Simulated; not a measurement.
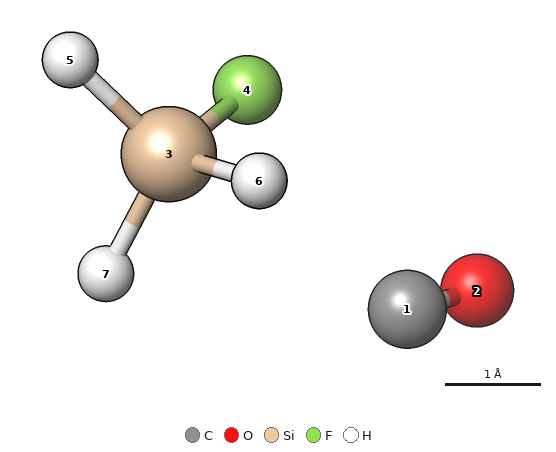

Fig. 1: The structure as given in the input (ball-and-stick view, seen at a tilt; atoms are numbered from 1 in the order of the input). Bond lengths as drawn: C–O 1.14 Å, F–Si 1.64 Å and H–Si 1.50 Å.

## Run report: CH3FOSi, geometry relaxation

System: CH3FOSi.
Method: RKS PBE0-D4/def2-TZVP.

Figures and captions count atoms from 1; the log counts them from 0 in places.

**Input**
```yaml
crystal:
  periodic: [false, false, false]
  atoms:
    - {symbol: C, position_ang: [-0.386868, -0.529799, -2.188800]}
    - {symbol: O, position_ang: [-0.073124, -0.070379, -3.185366]}
    - {symbol: Si, position_ang: [0.071409, 0.088864, 1.097747]}
    - {symbol: F, position_ang: [0.718848, 1.057645, -0.062765]}
    - {symbol: H, position_ang: [0.466999, 0.658576, 2.430171]}
    - {symbol: H, position_ang: [0.624801, -1.296537, 0.946570]}
    - {symbol: H, position_ang: [-1.422065, 0.091630, 0.962343]}
basis:
  gaussian: {orbitals: def2-TZVP}
hamiltonian: {xc: pbe0, dispersion: d4}
relax: {f_tol: 0.005, max_steps: 200}
```

Run on 4 threads of Arm Neoverse V1, 23 GiB of memory available, shared host.

Launched with:
```bash
dft run in.yaml --threads 4 --pin off --events-out ev --progress --plain --max-ram 9574MiB
```

**The program's output**
```
Functional definition: PBE0
  name "PBE0"
  cite "Adamo & Barone, J. Chem. Phys. 110, 6158 (1999) doi:10.1063/1.478522"
  cite "Perdew, Burke & Ernzerhof, Phys. Rev. Lett. 77, 3865 (1996) doi:10.1103/PhysRevLett.77.3865"
  parent pbe
  parameter a = 0.25
  parameter kappa = 0.804
  parameter beta = 0.06672455060314922
  exchange = (1 - a)*pbe_x(kappa = kappa, mu = beta*pi^2/3) + a*exact_x
  correlation = pbe_c(beta = beta)
887 factors; their error is unknown
mean field evaluation 1: about -13718.4467 eV, gradient 4.4e1 eV
mean field evaluation 2: about -13712.0167 eV, gradient 7.8e1 eV
mean field evaluation 4: about -13721.1894 eV, gradient 4.9e0 eV
mean field evaluation 8: about -13721.2808 eV, gradient 2.4e-2 eV
mean field -13721.28084964 eV, -504.2477706061 hartree, gradient 2.2e-5 eV, S^2 0.000000; 0 other end points of the search recorded, 0 dependent functions left out
the calculation of the forces begins
reference -13721.28087902 eV, -504.2477716859 hartree; 20, 20 occupied and 128, 128 virtual orbitals, 887 factors
relax step   1: F+E_penalty+E_count = -13721.36044995 eV  Δ(F+E_penalty+E_count) = +0.000e0 eV  max|allowed force component| = 1.969e0 eV/Å  Δτ_max = 0.0000 Å  (24 SCF iters, accepted)
these checks for a lower state are left out or cut short: starts, cluster_reference, orbital_swaps, neighbouring_geometries, increment
887 factors; their error is unknown
mean field evaluation 16: about -13721.2794 eV, gradient 2.3e-1 eV
mean field -13721.33651387 eV, -504.2498162289 hartree, gradient 6.8e-6 eV, S^2 0.000000; 0 other end points of the search recorded, 0 dependent functions left out
[... from here on the field's lines of each further geometry are left out, up to the last ...]
relax step   2: F+E_penalty+E_count = -13721.41140554 eV  Δ(F+E_penalty+E_count) = -5.096e-2 eV  max|allowed force component| = 5.731e-1 eV/Å  Δτ_max = 0.1926 Å  (29 SCF iters, accepted)
relax step   3: F+E_penalty+E_count = -13721.31645223 eV  Δ(F+E_penalty+E_count) = +9.495e-2 eV  max|allowed force component| = 4.365e0 eV/Å  Δτ_max = 0.1638 Å  (34 SCF iters, rejected (line search))
relax step   4: F+E_penalty+E_count = -13721.41925680 eV  Δ(F+E_penalty+E_count) = -7.851e-3 eV  max|allowed force component| = 4.067e-1 eV/Å  Δτ_max = 0.0798 Å  (29 SCF iters, accepted)
relax step   5: F+E_penalty+E_count = -13721.42223613 eV  Δ(F+E_penalty+E_count) = -2.979e-3 eV  max|allowed force component| = 2.911e-1 eV/Å  Δτ_max = 0.0229 Å  (29 SCF iters, accepted)
relax step   6: F+E_penalty+E_count = -13721.42547055 eV  Δ(F+E_penalty+E_count) = -3.234e-3 eV  max|allowed force component| = 1.736e-2 eV/Å  Δτ_max = 0.0621 Å  (29 SCF iters, accepted)
relax step   7: F+E_penalty+E_count = -13721.42563942 eV  Δ(F+E_penalty+E_count) = -1.689e-4 eV  max|allowed force component| = 1.920e-2 eV/Å  Δτ_max = 0.0108 Å  (29 SCF iters, accepted)
relax step   8: F+E_penalty+E_count = -13721.42587523 eV  Δ(F+E_penalty+E_count) = -2.358e-4 eV  max|allowed force component| = 4.473e-2 eV/Å  Δτ_max = 0.0477 Å  (29 SCF iters, accepted)
relax step   9: F+E_penalty+E_count = -13721.42590716 eV  Δ(F+E_penalty+E_count) = -3.193e-5 eV  max|allowed force component| = 2.088e-1 eV/Å  Δτ_max = 0.0303 Å  (29 SCF iters, accepted)
relax step  10: F+E_penalty+E_count = -13721.42619265 eV  Δ(F+E_penalty+E_count) = -2.855e-4 eV  max|allowed force component| = 7.913e-2 eV/Å  Δτ_max = 0.0125 Å  (29 SCF iters, accepted)
relax step  11: F+E_penalty+E_count = -13721.42629484 eV  Δ(F+E_penalty+E_count) = -1.022e-4 eV  max|allowed force component| = 1.711e-2 eV/Å  Δτ_max = 0.0183 Å  (29 SCF iters, accepted)
relax step  12: F+E_penalty+E_count = -13721.42632967 eV  Δ(F+E_penalty+E_count) = -3.483e-5 eV  max|allowed force component| = 1.366e-2 eV/Å  Δτ_max = 0.0149 Å  (29 SCF iters, accepted)
relax step  13: F+E_penalty+E_count = -13721.42633388 eV  Δ(F+E_penalty+E_count) = -4.215e-6 eV  max|allowed force component| = 1.473e-2 eV/Å  Δτ_max = 0.0058 Å  (30 SCF iters, accepted)
the calculation of the forces begins
reference -13721.35083025 eV, -504.2503423460 hartree; 20, 20 occupied and 128, 128 virtual orbitals, 887 factors
relax step  14: F+E_penalty+E_count = -13721.42633538 eV  Δ(F+E_penalty+E_count) = -1.494e-6 eV  max|allowed force component| = 3.214e-3 eV/Å  Δτ_max = 0.0013 Å  (23 SCF iters, accepted)
```

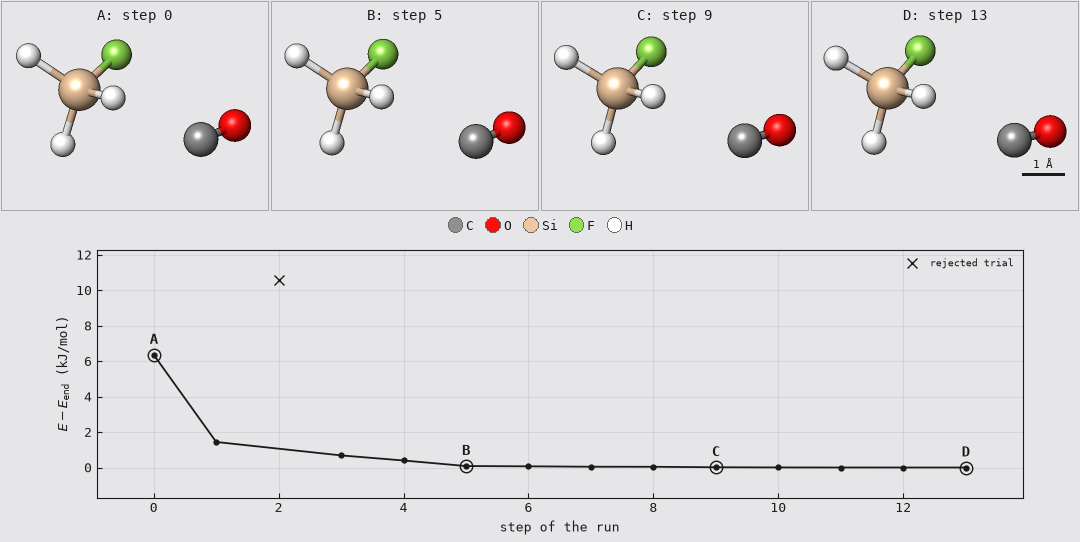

Fig. 2: Frames of the relaxation (ball-and-stick view, seen at a tilt) above the curves, on which the letters mark them (the first geometry is step 0 here and step 1 in the log).

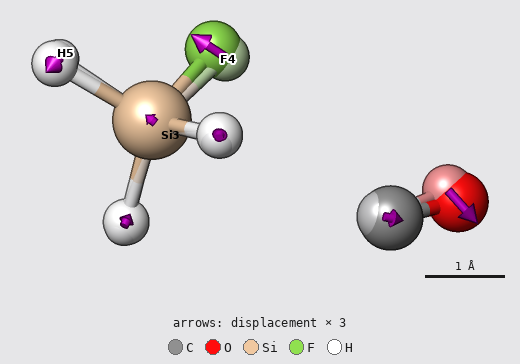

Fig. 3: Start (faint) and end (solid) with the displacements as pink arrows, magnified 3 times (ball-and-stick view, seen at a tilt). The two geometries are laid on each other by the best rigid fit. The atom that moves furthest after the best rigid fit is O2 (0.19 Å). Largest moves by element: O 0.19 Å, F 0.18 Å, H 0.11 Å, C 0.09 Å, Si 0.06 Å. Distances before and after: Si3–F4 1.645 → 1.602 Å, Si3–H5 1.502 → 1.483 Å, C1–O2 1.141 → 1.123 Å. After 13 geometry steps the energy has fallen by 6.36 kJ/mol. Largest force component: 2 eV/Å at the start, 0.0032 eV/Å at the end. The line search rejected the trial step at point 2 (counted from 0) and went back. (Atoms are counted from 1 in the order of the input.)

```
887 factors; their error is unknown
mean field -13721.35080095 eV, -504.2503412693 hartree, gradient 1.2e-5 eV, S^2 0.000000; 1 other end points of the search recorded, 0 dependent functions left out
the calculation of the forces begins
reference -13721.35083025 eV, -504.2503423460 hartree; 20, 20 occupied and 128, 128 virtual orbitals, 887 factors
Total energy: -13721.42636467 eV, -504.2531181849 hartree
Atom 0 at    -0.385809    -0.537285    -2.282022 Å, force     0.000888     0.001265    -0.003214 eV/Å
Atom 1 at    -0.154310    -0.180814    -3.321343 Å, force    -0.000782    -0.001206     0.003185 eV/Å
Atom 2 at     0.088517     0.114616     1.143602 Å, force    -0.000786    -0.000669     0.001511 eV/Å
Atom 3 at     0.766432     1.125228     0.101260 Å, force     0.000420     0.000511    -0.000765 eV/Å
Atom 4 at     0.421181     0.587802     2.508754 Å, force    -0.000007     0.000015    -0.000452 eV/Å
Atom 5 at     0.641109    -1.240270     0.916545 Å, force     0.000095     0.000014    -0.000261 eV/Å
Atom 6 at    -1.377119     0.130722     0.933104 Å, force     0.000172     0.000071    -0.000004 eV/Å
Dipole moment:    -0.110950    -0.164781     0.124557 e Å
```

**Trajectory as extended XYZ (Å, eV, eV/Å), 14 frames, from step=1 to step=14**
```
7
Properties=species:S:1:pos:R:3:forces:R:3 step=1 energy=-13721.36045
C    -0.3869   -0.5298   -2.1888    0.5919   0.8651  -1.9691
O    -0.0731   -0.0704   -3.1854   -0.6104  -0.8926   1.9217
Si    0.0714    0.0889    1.0977    0.3243   0.4992  -0.4587
F     0.7188    1.0576   -0.0628   -0.4828  -0.7267   0.9027
H     0.4670    0.6586    2.4302   -0.0714  -0.1061  -0.3420
H     0.6248   -1.2965    0.9466   -0.1148   0.3429  -0.0259
H    -1.4221    0.0916    0.9623    0.3631   0.0182  -0.0287
7
Properties=species:S:1:pos:R:3:forces:R:3 step=2 energy=-13721.41141
C    -0.4264   -0.6000   -2.3637    0.2326   0.3569  -0.5652
O    -0.0742   -0.0588   -3.2892   -0.2275  -0.3495   0.5731
Si    0.0771    0.0979    1.1635    0.3093   0.4520  -0.4776
F     0.7235    1.0613    0.0216   -0.3228  -0.4770   0.5087
H     0.4724    0.6647    2.4790   -0.0417  -0.0578  -0.0547
H     0.6261   -1.2699    0.9869   -0.0263   0.0713   0.0083
H    -1.3985    0.1047    1.0019    0.0766   0.0040   0.0073
7
Properties=species:S:1:pos:R:3:forces:R:3 step=3 energy=-13721.31645 accepted=F
C    -0.3393   -0.4763   -2.3065    0.7500   1.2300  -4.3653
O    -0.1400   -0.1511   -3.4073   -0.7721  -1.2622   4.3494
Si    0.0756    0.0953    1.1783    0.0514   0.0736  -0.2084
F     0.7062    1.0354    0.0443    0.0478   0.0718   0.0246
H     0.4671    0.6568    2.4856    0.0108   0.0150   0.1224
H     0.6202   -1.2632    0.9951    0.0316  -0.1154   0.0384
H    -1.3898    0.1030    1.0104   -0.1196  -0.0128   0.0387
7
Properties=species:S:1:pos:R:3:forces:R:3 step=4 energy=-13721.41926
C    -0.4178   -0.5835   -2.4037    0.1222   0.1857  -0.3206
O    -0.0926   -0.0879   -3.3612   -0.1179  -0.1797   0.3374
Si    0.0788    0.1003    1.1891    0.2299   0.3319  -0.4067
F     0.7224    1.0597    0.0592   -0.1702  -0.2489   0.2530
H     0.4713    0.6625    2.4989   -0.0180  -0.0237   0.0861
H     0.6263   -1.2591    1.0011    0.0170  -0.0613   0.0251
H    -1.3884    0.1082    1.0164   -0.0630  -0.0041   0.0257
7
Properties=species:S:1:pos:R:3:forces:R:3 step=5 energy=-13721.42224
C    -0.4096   -0.5735   -2.3848    0.0883   0.1356  -0.2463
O    -0.0971   -0.0933   -3.3533   -0.0860  -0.1323   0.2599
Si    0.0792    0.1008    1.1815    0.1602   0.2308  -0.2911
F     0.7207    1.0572    0.0550   -0.1052  -0.1532   0.1562
H     0.4687    0.6588    2.4941   -0.0105  -0.0140   0.0809
H     0.6265   -1.2591    0.9959    0.0153  -0.0606   0.0202
H    -1.3885    0.1089    1.0114   -0.0622  -0.0063   0.0203
7
Properties=species:S:1:pos:R:3:forces:R:3 step=6 energy=-13721.42547
C    -0.4041   -0.5550   -2.3257    0.0059   0.0074  -0.0167
O    -0.0946   -0.0998   -3.3046   -0.0078  -0.0109   0.0172
Si    0.0808    0.1026    1.1529    0.0028   0.0093  -0.0099
F     0.7187    1.0564    0.0349    0.0112   0.0153  -0.0098
H     0.4611    0.6480    2.4769    0.0003  -0.0018   0.0174
H     0.6286   -1.2609    0.9746    0.0006  -0.0139   0.0008
H    -1.3905    0.1087    0.9910   -0.0129  -0.0054   0.0010
7
Properties=species:S:1:pos:R:3:forces:R:3 step=7 energy=-13721.42564
C    -0.3977   -0.5534   -2.3172   -0.0066  -0.0102   0.0188
O    -0.1027   -0.1057   -3.3036    0.0041   0.0063  -0.0192
Si    0.0812    0.1039    1.1500    0.0066   0.0086  -0.0088
F     0.7235    1.0630    0.0380   -0.0020  -0.0026   0.0117
H     0.4577    0.6426    2.4788   -0.0024  -0.0032   0.0008
H     0.6283   -1.2603    0.9688   -0.0016   0.0016  -0.0017
H    -1.3904    0.1101    0.9850    0.0020  -0.0005  -0.0016
7
Properties=species:S:1:pos:R:3:forces:R:3 step=8 energy=-13721.42588
C    -0.3925   -0.5655   -2.2996    0.0111   0.0207  -0.0295
O    -0.1265   -0.1257   -3.2982   -0.0107  -0.0189   0.0297
Si    0.0854    0.1113    1.1423   -0.0050  -0.0205   0.0447
F     0.7468    1.0954    0.0640   -0.0118  -0.0139   0.0074
H     0.4406    0.6164    2.4922   -0.0067  -0.0054  -0.0356
H     0.6314   -1.2519    0.9416   -0.0001   0.0265  -0.0079
H    -1.3851    0.1200    0.9576    0.0232   0.0116  -0.0088
7
Properties=species:S:1:pos:R:3:forces:R:3 step=9 energy=-13721.42591
C    -0.3851   -0.5422   -2.2840    0.0481   0.0771  -0.2088
O    -0.1382   -0.1514   -3.3092   -0.0499  -0.0796   0.2065
Si    0.0860    0.1110    1.1415   -0.0014  -0.0029   0.0179
F     0.7522    1.1032    0.0729   -0.0134  -0.0196   0.0257
H     0.4339    0.6081    2.4963   -0.0050  -0.0071  -0.0345
H     0.6345   -1.2500    0.9336   -0.0017   0.0246  -0.0031
H    -1.3834    0.1213    0.9488    0.0234   0.0075  -0.0037
7
Properties=species:S:1:pos:R:3:forces:R:3 step=10 energy=-13721.42619
C    -0.3940   -0.5451   -2.2923    0.0214   0.0315  -0.0791
O    -0.1326   -0.1512   -3.3116   -0.0217  -0.0322   0.0791
Si    0.0862    0.1108    1.1443   -0.0022  -0.0012   0.0129
F     0.7517    1.1033    0.0766   -0.0023  -0.0039   0.0029
H     0.4343    0.6083    2.4977   -0.0032  -0.0049  -0.0122
H     0.6367   -1.2483    0.9349   -0.0018   0.0091  -0.0021
H    -1.3823    0.1222    0.9503    0.0097   0.0016  -0.0015
7
Properties=species:S:1:pos:R:3:forces:R:3 step=11 energy=-13721.42629
C    -0.3841   -0.5441   -2.2881   -0.0046  -0.0058   0.0171
O    -0.1463   -0.1622   -3.3167    0.0039   0.0054  -0.0170
Si    0.0867    0.1128    1.1443   -0.0020  -0.0113   0.0124
F     0.7577    1.1123    0.0874    0.0041   0.0082  -0.0070
H     0.4294    0.5994    2.5025   -0.0028  -0.0013  -0.0047
H     0.6371   -1.2448    0.9269   -0.0004   0.0029  -0.0003
H    -1.3804    0.1268    0.9436    0.0018   0.0020  -0.0005
7
Properties=species:S:1:pos:R:3:forces:R:3 step=12 energy=-13721.42633
C    -0.3858   -0.5401   -2.2837    0.0033   0.0055  -0.0137
O    -0.1518   -0.1747   -3.3195   -0.0033  -0.0054   0.0137
Si    0.0881    0.1140    1.1437   -0.0031  -0.0044   0.0081
F     0.7640    1.1215    0.0973    0.0035   0.0051  -0.0060
H     0.4233    0.5913    2.5068   -0.0001  -0.0009  -0.0011
H     0.6400   -1.2416    0.9194    0.0004   0.0000  -0.0002
H    -1.3779    0.1297    0.9359   -0.0006   0.0001  -0.0007
7
Properties=species:S:1:pos:R:3:forces:R:3 step=13 energy=-13721.42633
C    -0.3864   -0.5369   -2.2818    0.0035   0.0050  -0.0147
O    -0.1535   -0.1801   -3.3208   -0.0034  -0.0051   0.0146
Si    0.0885    0.1144    1.1434   -0.0024  -0.0014   0.0042
F     0.7660    1.1244    0.1003    0.0013   0.0014  -0.0018
H     0.4214    0.5886    2.5083    0.0001  -0.0005  -0.0017
H     0.6411   -1.2406    0.9171    0.0004   0.0003  -0.0004
H    -1.3772    0.1302    0.9334    0.0005   0.0002  -0.0002
7
Properties=species:S:1:pos:R:3:forces:R:3 step=14 energy=-13721.42634
C    -0.3858   -0.5373   -2.2820    0.0009   0.0013  -0.0032
O    -0.1543   -0.1808   -3.3213   -0.0008  -0.0012   0.0032
Si    0.0885    0.1146    1.1436   -0.0008  -0.0007   0.0015
F     0.7664    1.1252    0.1013    0.0004   0.0005  -0.0008
H     0.4212    0.5878    2.5088    0.0000   0.0000  -0.0005
H     0.6411   -1.2403    0.9165    0.0001   0.0000  -0.0003
H    -1.3771    0.1307    0.9331    0.0002   0.0001   0.0000
```

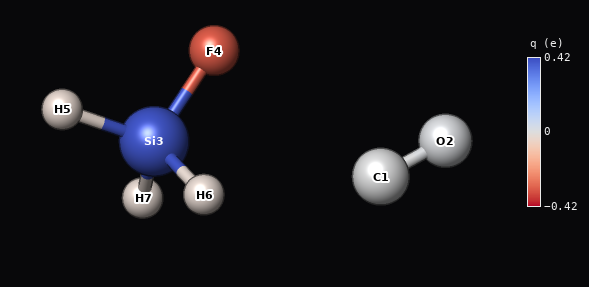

Fig. 4: Mulliken charges, as the colour of each atom (ball-and-stick view, seen at a tilt; atoms are numbered from 1 in the order of the input; Mulliken charges depend strongly on the basis). By element: C 0.00, O +0.01, Si +0.40, F −0.32 and H −0.03 e.

**Results in brief**

- outcome: converged
- total energy: −13721.4264 eV
- mean-field energy: −13721.3508 eV
- dispersion energy: −0.0755 eV
- SCF solution under orbital rotations: stable
- largest force (length of the vector) at the end: 0.004 eV/Å
- dipole moment: 1.13 D
- wall time: 20 s (CPU time 72 s)
- peak memory: 0.27 GiB
